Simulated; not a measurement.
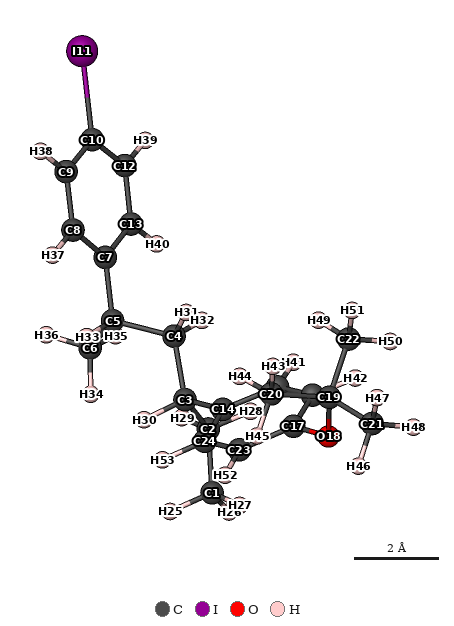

Fig. 1: The structure as given in the input (ball-and-stick view, seen at a tilt; atoms are numbered from 1 in the order of the input).

**Run report: C22H29IO (charge +1), single-point calculation**

C22H29IO, charge +1, multiplicity 2, computed with UKS BLYP/def2-mTZVP.

The geometry comes from this level: PBE-D4/def2-SVP. Figures and captions count atoms from 1; the log counts them from 0 in places.

Input
```yaml
crystal:
  periodic: [false, false, false]
  atoms:
    - {symbol: C, position_ang: [0.765852, -3.632660, -2.074490]}
    - {symbol: C, position_ang: [1.343896, -2.915901, -0.855627]}
    - {symbol: C, position_ang: [1.130724, -1.384565, -0.867650]}
    - {symbol: C, position_ang: [1.900939, -0.673516, 0.279038]}
    - {symbol: C, position_ang: [3.258796, -0.056211, -0.129393]}
    - {symbol: C, position_ang: [4.279512, -1.080267, -0.651317]}
    - {symbol: C, position_ang: [3.830822, 0.767780, 1.013160]}
    - {symbol: C, position_ang: [3.934912, 2.167827, 0.910852]}
    - {symbol: C, position_ang: [4.450006, 2.947379, 1.958134]}
    - {symbol: C, position_ang: [4.869959, 2.313814, 3.136328]}
    - {symbol: I, position_ang: [5.655426, 3.473755, 4.730880]}
    - {symbol: C, position_ang: [4.777403, 0.919601, 3.271894]}
    - {symbol: C, position_ang: [4.260026, 0.161729, 2.211870]}
    - {symbol: C, position_ang: [-0.348658, -1.034559, -0.845706]}
    - {symbol: C, position_ang: [-1.147328, -1.332753, 0.278650]}
    - {symbol: C, position_ang: [-2.507575, -1.003304, 0.313595]}
    - {symbol: C, position_ang: [-3.111055, -0.356188, -0.783940]}
    - {symbol: O, position_ang: [-4.455904, -0.082562, -0.778062]}
    - {symbol: C, position_ang: [-4.925342, 1.203248, -0.260074]}
    - {symbol: C, position_ang: [-4.341010, 2.360281, -1.081435]}
    - {symbol: C, position_ang: [-6.441998, 1.118485, -0.439088]}
    - {symbol: C, position_ang: [-4.557828, 1.355501, 1.222216]}
    - {symbol: C, position_ang: [-2.331252, -0.074697, -1.921261]}
    - {symbol: C, position_ang: [-0.969825, -0.410926, -1.944117]}
    - {symbol: H, position_ang: [1.229277, -3.263892, -3.014123]}
    - {symbol: H, position_ang: [0.940686, -4.726264, -2.023556]}
    - {symbol: H, position_ang: [-0.327613, -3.467885, -2.159941]}
    - {symbol: H, position_ang: [0.890132, -3.325095, 0.074418]}
    - {symbol: H, position_ang: [2.430782, -3.127911, -0.774853]}
    - {symbol: H, position_ang: [1.532435, -1.001391, -1.833356]}
    - {symbol: H, position_ang: [1.275238, 0.146028, 0.687508]}
    - {symbol: H, position_ang: [2.056052, -1.381807, 1.123419]}
    - {symbol: H, position_ang: [3.046857, 0.654213, -0.959567]}
    - {symbol: H, position_ang: [3.909823, -1.594694, -1.560938]}
    - {symbol: H, position_ang: [4.501359, -1.858962, 0.107680]}
    - {symbol: H, position_ang: [5.235759, -0.584087, -0.911509]}
    - {symbol: H, position_ang: [3.604456, 2.666846, -0.014551]}
    - {symbol: H, position_ang: [4.523003, 4.039129, 1.852012]}
    - {symbol: H, position_ang: [5.105952, 0.425349, 4.197297]}
    - {symbol: H, position_ang: [4.193250, -0.931457, 2.329608]}
    - {symbol: H, position_ang: [-0.696735, -1.834103, 1.150288]}
    - {symbol: H, position_ang: [-3.126025, -1.254880, 1.186995]}
    - {symbol: H, position_ang: [-4.753091, 3.326729, -0.728132]}
    - {symbol: H, position_ang: [-3.237963, 2.406912, -0.986161]}
    - {symbol: H, position_ang: [-4.595566, 2.246899, -2.154184]}
    - {symbol: H, position_ang: [-6.693520, 0.974651, -1.508375]}
    - {symbol: H, position_ang: [-6.932649, 2.044075, -0.079186]}
    - {symbol: H, position_ang: [-6.846411, 0.257402, 0.128676]}
    - {symbol: H, position_ang: [-3.459597, 1.387284, 1.366127]}
    - {symbol: H, position_ang: [-4.965265, 0.512320, 1.815055]}
    - {symbol: H, position_ang: [-4.979305, 2.297812, 1.626099]}
    - {symbol: H, position_ang: [-2.810597, 0.398733, -2.790081]}
    - {symbol: H, position_ang: [-0.371210, -0.183256, -2.841158]}
basis:
  gaussian: {orbitals: def2-mTZVP, fitting: {mean_field: def2-universal-jkfit}}
total_charge: 1
magnetization: {spin_polarized: true, initial_magnetization: 1}
hamiltonian: {xc: {name: BLYP}}
scf: {lower_state_search: full}
output: {forces: true}
```

Machine: 8 threads of AMD EPYC, 180 GiB of memory available, shared host.

Run as:
```bash
dft run in.yaml --threads 8 --pin off --events-out ev --progress --plain --max-ram 19148MiB
```

Log
```
Functional definition: BLYP
  name "BLYP"
  cite "Becke, Phys. Rev. A 38, 3098 (1988) doi:10.1103/PhysRevA.38.3098"
  cite "Lee, Yang & Parr, Phys. Rev. B 37, 785 (1988) doi:10.1103/PhysRevB.37.785"
  parameter beta = 0.0042
  parameter a = 0.04918
  parameter b = 0.132
  parameter c = 0.2533
  parameter d = 0.349
  exchange = b88_x(beta = beta)
  correlation = lyp_c(a = a, b = b, c = c, d = d)
2467 factors; integrals over basis functions are off by at most 8.7e-1 eV
mean field evaluation 1: about -33203.7152 eV, gradient 1.6e2 eV
mean field evaluation 2: about -33203.7105 eV, gradient 1.6e2 eV
mean field evaluation 4: about -30911.7731 eV, gradient 4.6e2 eV
mean field evaluation 8: about -33394.2939 eV, gradient 3.1e1 eV
mean field evaluation 16: about -33418.9721 eV, gradient 2.8e-1 eV
mean field evaluation 32: about -33415.7974 eV, gradient 1.4e1 eV
mean field evaluation 64: about -33328.5087 eV, gradient 1.3e2 eV
mean field evaluation 96: about -33381.9847 eV, gradient 7.1e1 eV
mean field evaluation 128: about -33417.9378 eV, gradient 4.9e0 eV
mean field -33418.98266346 eV, -1228.1249606823 hartree, gradient 1.0e-5 eV, S^2 0.751222; 8 other end points of the search recorded, 0 dependent functions left out
the calculation of the forces begins
reference -33418.98354970 eV, -1228.1249932509 hartree; 97, 96 occupied and 468, 469 virtual orbitals, 2467 factors
Total energy: -33418.98354970 eV, -1228.1249932509 hartree
Atom 0 at     0.765852    -3.632660    -2.074490 Å, force    -0.210464    -0.204750    -0.471891 eV/Å
Atom 1 at     1.343896    -2.915901    -0.855627 Å, force     0.262516    -0.528417     0.525995 eV/Å
Atom 2 at     1.130724    -1.384565    -0.867650 Å, force    -0.095900     0.260406    -0.794980 eV/Å
Atom 3 at     1.900939    -0.673516     0.279038 Å, force    -0.343200     0.098337     0.992476 eV/Å
Atom 4 at     3.258796    -0.056211    -0.129393 Å, force     0.169880     0.567669    -0.495272 eV/Å
Atom 5 at     4.279512    -1.080267    -0.651317 Å, force     0.444787    -0.441196    -0.154692 eV/Å
Atom 6 at     3.830822     0.767780     1.013160 Å, force    -0.105173    -0.092179    -0.052203 eV/Å
Atom 7 at     3.934912     2.167827     0.910852 Å, force    -0.026222     0.619441    -0.090163 eV/Å
Atom 8 at     4.450006     2.947379     1.958134 Å, force    -0.160272     0.333589    -0.517369 eV/Å
Atom 9 at     4.869959     2.313814     3.136328 Å, force     0.048474     0.028671     0.111907 eV/Å
Atom 10 at     5.655426     3.473755     4.730880 Å, force    -0.008417    -0.009139    -0.015303 eV/Å
Atom 11 at     4.777403     0.919601     3.271894 Å, force    -0.009970    -0.589584     0.115251 eV/Å
Atom 12 at     4.260026     0.161729     2.211870 Å, force     0.175147    -0.316257     0.554691 eV/Å
Atom 13 at    -0.348658    -1.034559    -0.845706 Å, force     0.385036    -0.049370     0.042953 eV/Å
Atom 14 at    -1.147328    -1.332753     0.278650 Å, force    -0.589407    -0.131590     0.714846 eV/Å
Atom 15 at    -2.507575    -1.003304     0.313595 Å, force     0.389919    -0.472656     0.661355 eV/Å
Atom 16 at    -3.111055    -0.356188    -0.783940 Å, force    -0.444382    -0.131758     0.004582 eV/Å
Atom 17 at    -4.455904    -0.082562    -0.778062 Å, force     1.006681    -0.663873    -0.266059 eV/Å
Atom 18 at    -4.925342     1.203248    -0.260074 Å, force    -0.657743     1.014648     0.434775 eV/Å
Atom 19 at    -4.341010     2.360281    -1.081435 Å, force     0.178309     0.277702    -0.375835 eV/Å
Atom 20 at    -6.441998     1.118485    -0.439088 Å, force    -0.492236    -0.102272    -0.093042 eV/Å
Atom 21 at    -4.557828     1.355501     1.222216 Å, force     0.096426    -0.079525     0.470795 eV/Å
Atom 22 at    -2.331252    -0.074697    -1.921261 Å, force     0.536923     0.078109    -0.797477 eV/Å
Atom 23 at    -0.969825    -0.410926    -1.944117 Å, force    -0.405860     0.460332    -0.635099 eV/Å
Atom 24 at     1.229277    -3.263892    -3.014123 Å, force    -0.136992    -0.144496     0.266817 eV/Å
Atom 25 at     0.940686    -4.726264    -2.023556 Å, force    -0.045969     0.360128     0.006565 eV/Å
Atom 26 at    -0.327613    -3.467885    -2.159941 Å, force     0.328735    -0.123573     0.000896 eV/Å
Atom 27 at     0.890132    -3.325095     0.074418 Å, force     0.157554     0.079947    -0.279597 eV/Å
Atom 28 at     2.430782    -3.127911    -0.774853 Å, force    -0.371493     0.091400    -0.026598 eV/Å
Atom 29 at     1.532435    -1.001391    -1.833356 Å, force    -0.141989    -0.127185     0.283767 eV/Å
Atom 30 at     1.275238     0.146028     0.687508 Å, force     0.198315    -0.224032    -0.090976 eV/Å
Atom 31 at     2.056052    -1.381807     1.123419 Å, force    -0.096926     0.200639    -0.278255 eV/Å
Atom 32 at     3.046857     0.654213    -0.959567 Å, force     0.079133    -0.197773     0.232578 eV/Å
Atom 33 at     3.909823    -1.594694    -1.560938 Å, force     0.145489     0.202018     0.299290 eV/Å
Atom 34 at     4.501359    -1.858962     0.107680 Å, force    -0.040144     0.223900    -0.271689 eV/Å
Atom 35 at     5.235759    -0.584087    -0.911509 Å, force    -0.302692    -0.169672     0.056633 eV/Å
Atom 36 at     3.604456     2.666846    -0.014551 Å, force     0.128085    -0.132963     0.329356 eV/Å
Atom 37 at     4.523003     4.039129     1.852012 Å, force    -0.027353    -0.375234     0.001308 eV/Å
Atom 38 at     5.105952     0.425349     4.197297 Å, force    -0.111415     0.138910    -0.332753 eV/Å
Atom 39 at     4.193250    -0.931457     2.329608 Å, force     0.046712     0.394594    -0.005363 eV/Å
Atom 40 at    -0.696735    -1.834103     1.150288 Å, force    -0.196234     0.178211    -0.298100 eV/Å
Atom 41 at    -3.126025    -1.254880     1.186995 Å, force     0.234398     0.056751    -0.297234 eV/Å
Atom 42 at    -4.753091     3.326729    -0.728132 Å, force     0.127356    -0.329262    -0.117779 eV/Å
Atom 43 at    -3.237963     2.406912    -0.986161 Å, force    -0.314158     0.053004    -0.022099 eV/Å
Atom 44 at    -4.595566     2.246899    -2.154184 Å, force     0.076378     0.091569     0.323565 eV/Å
Atom 45 at    -6.693520     0.974651    -1.508375 Å, force     0.023210     0.071336     0.337758 eV/Å
Atom 46 at    -6.932649     2.044075    -0.079186 Å, force     0.149449    -0.307186    -0.121101 eV/Å
Atom 47 at    -6.846411     0.257402     0.128676 Å, force     0.069846     0.293865    -0.168424 eV/Å
Atom 48 at    -3.459597     1.387284     1.366127 Å, force    -0.319526     0.040295     0.006128 eV/Å
Atom 49 at    -4.965265     0.512320     1.815055 Å, force     0.118087     0.291868    -0.137090 eV/Å
Atom 50 at    -4.979305     2.297812     1.626099 Å, force     0.132655    -0.317250    -0.138827 eV/Å
Atom 51 at    -2.810597     0.398733    -2.790081 Å, force     0.190714    -0.184703     0.272889 eV/Å
Atom 52 at    -0.371210    -0.183256    -2.841158 Å, force    -0.246076    -0.061444     0.298096 eV/Å
Dipole moment:    -0.189567    -0.064124    -0.289935 e Å
```

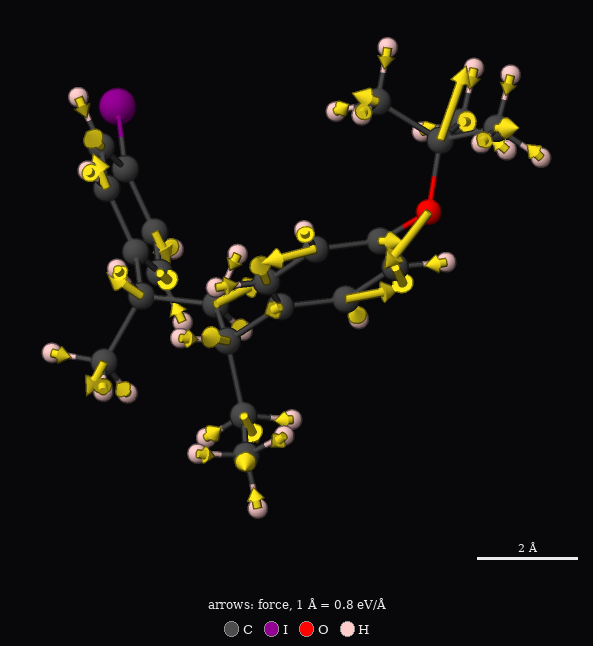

Fig. 2: Forces on the atoms as yellow arrows (ball-and-stick view, seen at a tilt); the smallest are left out. The largest act on C19 (1.28 eV/Å); O18 (1.23 eV/Å); C4 (1.05 eV/Å); C23 (0.96 eV/Å), among others. Atoms are counted from 1 in the order of the input and aren't labelled in the picture. The geometry is not a stationary point of this energy.

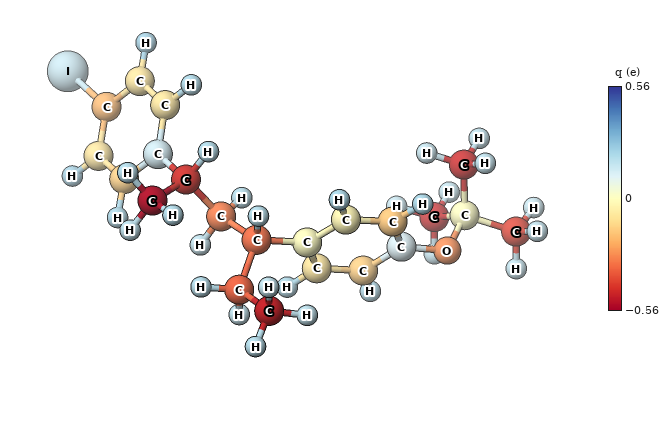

Fig. 3: Mulliken charges, as the colour of each atom (ball-and-stick view, seen at a tilt). By element: C −0.53 to +0.15, I +0.17, O −0.28 and H +0.16 to +0.25 e.

Results in brief

```json
{"quantity": "outcome", "value": "converged"}
{"quantity": "total energy", "value": "−33418.9835 eV"}
{"quantity": "⟨S²⟩", "value": "0.751"}
{"quantity": "SCF solution under orbital rotations", "value": "stable"}
{"quantity": "largest force (length of the vector)", "value": "1.285 eV/Å"}
{"quantity": "wall time", "value": "4 min (CPU time 27 min)"}
{"quantity": "peak memory", "value": "3.8 GiB"}
```
